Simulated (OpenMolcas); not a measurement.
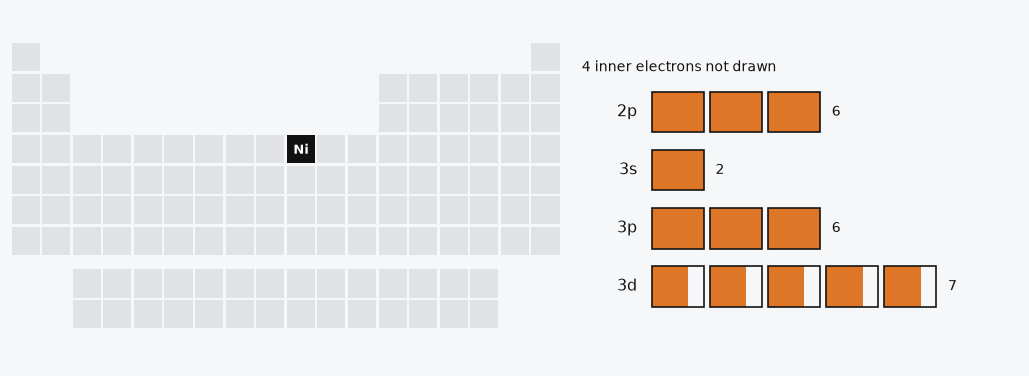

Left, the place of nickel in the periodic table; right, the outer shells of the leading configuration of the lowest level: a box for each of the 2l + 1 orbitals, shaded by the share of the shell that is filled, with the electron count at the right.

**Run report: Ni³⁺, multiconfigurational calculation**

Ni³⁺, among 6 point charges of −1.5 e at 1.95 Å, tetragonal octahedron (D4h), axial distortion 0.9, whose field is part of the energies. Computed at this level: state-averaged SS-CASPT2, IPEA shift 0.25, imaginary shift 0.1 hartree, closed shells 3s 3p correlated, active space 7 electrons in the shell 3d, basis ANO-RCC-VDZP, DKH2 scalar Hamiltonian, spin-orbit coupling by RASSI with atomic mean-field integrals (OpenMolcas).

## Input file
```
&GATEWAY
Coord
1

Ni 0.0 0.0 0.0
Basis=ANO-RCC-VDZP
Group=XYZ
NoMove
AngMom=0.0 0.0 0.0
AMFI
XField
3 Angstrom 0
1.950000 0.000000 0.000000 -1.500000
0.000000 1.950000 0.000000 -1.500000
0.000000 0.000000 1.755000 -1.500000
&SEWARD
&RASSCF
FileOrb=start.orb
Symmetry=1
Spin=4
nActEl=7 0 0
Inactive=3 6
Ras2=5 0
CIRoot=10 10 1
SDav=10
CIMx=300
Iter=120 100
PrWF=0.3
OrbListing=Nothing
MaxOrb=0
>>> COPY $Project.JobIph JOB001
&RASSCF
FileOrb=start.orb
Symmetry=1
Spin=2
nActEl=7 0 0
Inactive=3 6
Ras2=5 0
CIRoot=40 40 1
SDav=40
CIMx=300
Iter=120 100
PrWF=0.3
OrbListing=Nothing
MaxOrb=0
>>> COPY $Project.JobIph JOB002
&RASSI
NrOfJobIphs=2 10 40
1 2 3 4 5 6 7 8 9 10
1 2 3 4 5 6 7 8 9 10 11 12 13 14 15 16 17 18 19 20 21 22 23 24 25 26 27
28 29 30 31 32 33 34 35 36 37 38 39 40
IphNames
JOB001
JOB002
EJob
SpinOrbit
DIPRint=1.0
SOCoupling=1000.0
Subsets=2
Property=9
'ANGMOM' 1 'ANGMOM' 2 'ANGMOM' 3 'MLTPL  1' 1 'MLTPL  1' 2 'MLTPL  1' 3
'AMFI' 1 'AMFI' 2 'AMFI' 3
SOProperty=3
'ANGMOM' 1 'ANGMOM' 2 'ANGMOM' 3
>>> COPY JOB001 $Project.JobIph
&CASPT2
Multistate=10 1 2 3 4 5 6 7 8 9 10
NoMult
Frozen=2 3
IPEA=0.25
Imaginary=0.1
MaxIter=60
WThr=0.0 0.3 0.05
PrWF=0.5
NoMix
>>> COPY JOB002 $Project.JobIph
&CASPT2
Multistate=40 1 2 3 4 5 6 7 8 9 10 11 12 13 14 15 16 17 18 19 20 21 22
23 24 25 26 27 28 29 30 31 32 33 34 35 36 37 38 39 40
NoMult
Frozen=2 3
IPEA=0.25
Imaginary=0.1
MaxIter=60
WThr=0.0 0.3 0.05
PrWF=0.5
NoMix
```

The file start.orb holds starting orbitals from an earlier step. A driver script formed the levels outside the program, from RASSI's spin-orbit matrix and the CASPT2 energies (for multi-state variants, the effective Hamiltonian), averaged over the components of each term or state. The log and the time are those of the CASPT2 step.

Command:
```bash
OMP_NUM_THREADS=1 MOLCAS_MEM=1689 MOLCAS_PROJECT=a pymolcas a.inp > a.log  # once for each step of the input, in one work folder
```

## Log (extracts)
```
--- CASPT2 ---
Orbital specifications:
      -----------------------

      Symmetry species                           1   2
                                                ag  au
      Frozen orbitals                            2   3
      Inactive orbitals                          1   3
      Active orbitals                            5   0
      Secondary orbitals                         7  13
      Deleted orbitals                           0   0
      Number of basis functions                 15  19
Type of calculation                        SS-CASPT2
      Fock operator                              state-specific
      IPEA shift                                 0.25
      Real shift                                 0.00
      Imaginary shift                            0.10
      The input orbitals will be transformed to quasi-canonical
Reference energy:       -1524.5653402093
      E2 (Non-variational):      -0.3708770841
      Shift correction:          -0.0000847401
      E2 (Variational):          -0.3709618242
      Total energy:           -1524.9363020334
      Residual norm:              0.0000006315
      Reference weight:           0.95150
      Contributions to the CASPT2 correlation energy
      Active & Virtual Only:         -0.1484974881
      One Inactive Excited:          -0.1653350088
      Two Inactive Excited:          -0.0570445873
Reference energy:       -1524.5653402093
      E2 (Non-variational):      -0.3708770868
      Shift correction:          -0.0000847401
      E2 (Variational):          -0.3709618268
      Total energy:           -1524.9363020361
      Residual norm:              0.0000006315
      Reference weight:           0.95150
      Contributions to the CASPT2 correlation energy
      Active & Virtual Only:         -0.1484974904
      One Inactive Excited:          -0.1653350093
      Two Inactive Excited:          -0.0570445871
::    CASPT2 Root  1     Total energy:  -1524.93630203
::    CASPT2 Root  2     Total energy:  -1524.93630204
::    CASPT2 Root  3     Total energy:  -1524.93191331
::    CASPT2 Root  4     Total energy:  -1524.91880101
::    CASPT2 Root  5     Total energy:  -1524.91880101
::    CASPT2 Root  6     Total energy:  -1524.91478438
::    CASPT2 Root  7     Total energy:  -1524.89947416
::    CASPT2 Root  8     Total energy:  -1524.84943989
::    CASPT2 Root  9     Total energy:  -1524.83204956
::    CASPT2 Root 10     Total energy:  -1524.83204955
--- CASPT2 ---
Orbital specifications:
      -----------------------

      Symmetry species                           1   2
                                                ag  au
      Frozen orbitals                            2   3
      Inactive orbitals                          1   3
      Active orbitals                            5   0
      Secondary orbitals                         7  13
      Deleted orbitals                           0   0
      Number of basis functions                 15  19
Type of calculation                        SS-CASPT2
      Fock operator                              state-specific
      IPEA shift                                 0.25
      Real shift                                 0.00
      Imaginary shift                            0.10
      The input orbitals will be transformed to quasi-canonical
Reference energy:       -1524.4699028736
      E2 (Non-variational):      -0.3752438515
      Shift correction:          -0.0000826714
      E2 (Variational):          -0.3753265228
      Total energy:           -1524.8452293964
      Residual norm:              0.0000001247
      Reference weight:           0.95154
      Contributions to the CASPT2 correlation energy
      Active & Virtual Only:         -0.1496690527
      One Inactive Excited:          -0.1672451932
      Two Inactive Excited:          -0.0583296056
Reference energy:       -1524.4630307680
      E2 (Non-variational):      -0.3770840421
      Shift correction:          -0.0000849696
      E2 (Variational):          -0.3771690117
      Total energy:           -1524.8401997797
      Residual norm:              0.0000001867
      Reference weight:           0.95078
      Contributions to the CASPT2 correlation energy
      Active & Virtual Only:         -0.1501970630
      One Inactive Excited:          -0.1680950488
      Two Inactive Excited:          -0.0587919303
::    CASPT2 Root  1     Total energy:  -1524.84522940
::    CASPT2 Root  2     Total energy:  -1524.84019978
::    CASPT2 Root  3     Total energy:  -1524.84026208
::    CASPT2 Root  4     Total energy:  -1524.83989384
::    CASPT2 Root  5     Total energy:  -1524.83989384
::    CASPT2 Root  6     Total energy:  -1524.83862174
::    CASPT2 Root  7     Total energy:  -1524.83862174
::    CASPT2 Root  8     Total energy:  -1524.83442400
::    CASPT2 Root  9     Total energy:  -1524.83289142
::    CASPT2 Root 10     Total energy:  -1524.82008981
::    CASPT2 Root 11     Total energy:  -1524.82008981
::    CASPT2 Root 12     Total energy:  -1524.81430673
::    CASPT2 Root 13     Total energy:  -1524.80586297
::    CASPT2 Root 14     Total energy:  -1524.80512251
::    CASPT2 Root 15     Total energy:  -1524.80512251
::    CASPT2 Root 16     Total energy:  -1524.80077705
::    CASPT2 Root 17     Total energy:  -1524.80588107
::    CASPT2 Root 18     Total energy:  -1524.80297899
::    CASPT2 Root 19     Total energy:  -1524.80297899
::    CASPT2 Root 20     Total energy:  -1524.79678303
::    CASPT2 Root 21     Total energy:  -1524.79787777
::    CASPT2 Root 22     Total energy:  -1524.79915078
::    CASPT2 Root 23     Total energy:  -1524.79795967
::    CASPT2 Root 24     Total energy:  -1524.79291054
::    CASPT2 Root 25     Total energy:  -1524.79291054
::    CASPT2 Root 26     Total energy:  -1524.79661569
::    CASPT2 Root 27     Total energy:  -1524.78430153
::    CASPT2 Root 28     Total energy:  -1524.78430153
::    CASPT2 Root 29     Total energy:  -1524.72451015
::    CASPT2 Root 30     Total energy:  -1524.72337008
```

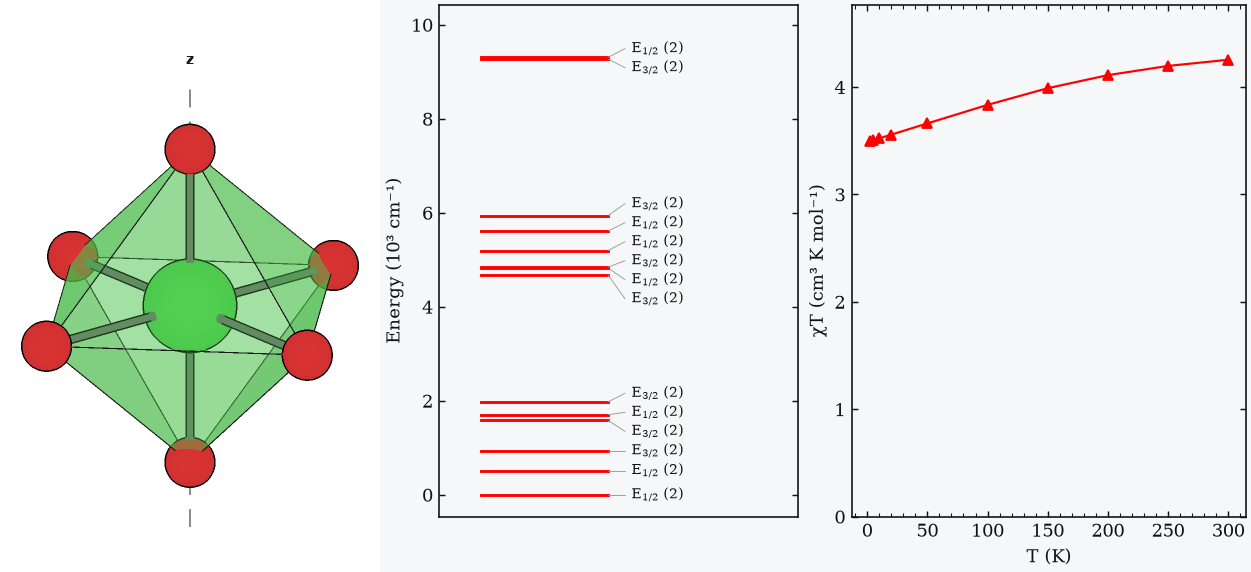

Ni³⁺ (3d⁷) among 6 point charges of −1.5 e at 1.95 Å, arranged as: tetragonal octahedron (D4h), axial distortion 0.9, with its levels and susceptibility. Labels give the representation in O, Td, D4 or D3 as the site allows (double group for half-integer spin) where it could be assigned and, in brackets, the degeneracy; spin-free states, where drawn, share the zero of the spin-orbit levels. Powder susceptibility by Van Vleck's formula. The ground level is E₁/₂, a Kramers doublet, 100 % from states of spin multiplicity 4. Its principal g values are 0.98, 0.98 and 10.47, easy-axis. The next level lies at 516 cm⁻¹ (E₁/₂). χT is 3.49 cm³ K mol⁻¹ at 2 K and 4.25 at 300 K, an effective moment of 5.83 μB.

## Results in brief

```tsv
quantity	value
outcome	converged
energy of the lowest spin-free term	−1524.93630 hartree
energy of the lowest spin-orbit level	−1524.94097 hartree
CASPT2 correlation energy	−0.3710 hartree
largest spread among components of a term	0.0 cm⁻¹
lowest reference weight	0.946
hardware	1 thread of Arm Neoverse V1, 24 GiB of memory available, shared host
wall time	3.2 s
```

## Notes

Caveats: point charges lack covalency, field too small at true ligand charges; small active space favours high spin, ground spin may be wrong.
